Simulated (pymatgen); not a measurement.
# Simulated neutron powder pattern of NdIn₅Rh

NdIn₅Rh in the tetragonal space group P4/mmm; a = 4.671 Å and c = 7.563 Å (computed by DFT). What is shown is a simulation from the crystal structure: neutrons of 1 Å, from 1° to 40°, kinematic theory, B factors of 0.7 to 0.9 Å². Lines under 0.5 % of the strongest are left out.

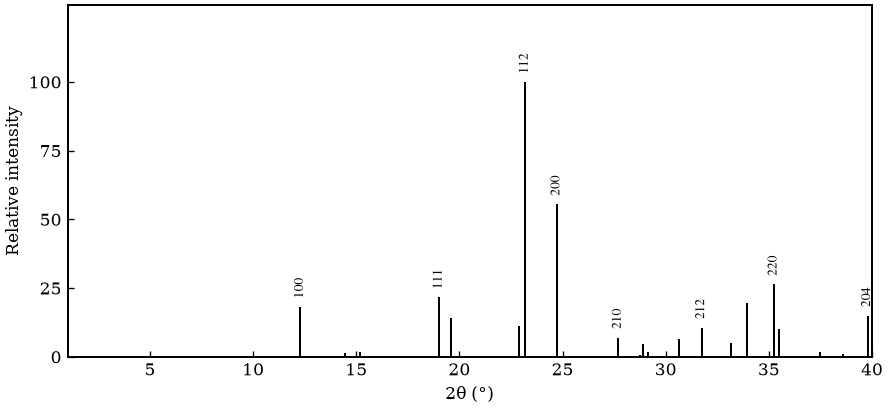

(112) dominates at 2θ = 23.19° (d = 2.487 Å). The next strongest, (200) at 24.73°, reaches 55 % of it. The lines (003) and (004) are orders of reflection by the same planes, stacked along the long c axis. Towards low angles the pattern ends with (100) at 12.29°, from planes 4.671 Å apart.

Cost of the run (pymatgen, neutron powder pattern, NdIn5Rh): 3.6 s of wall time on 1 thread of Intel Xeon Platinum 8375C at 2.90GHz (Ice Lake), shared host.
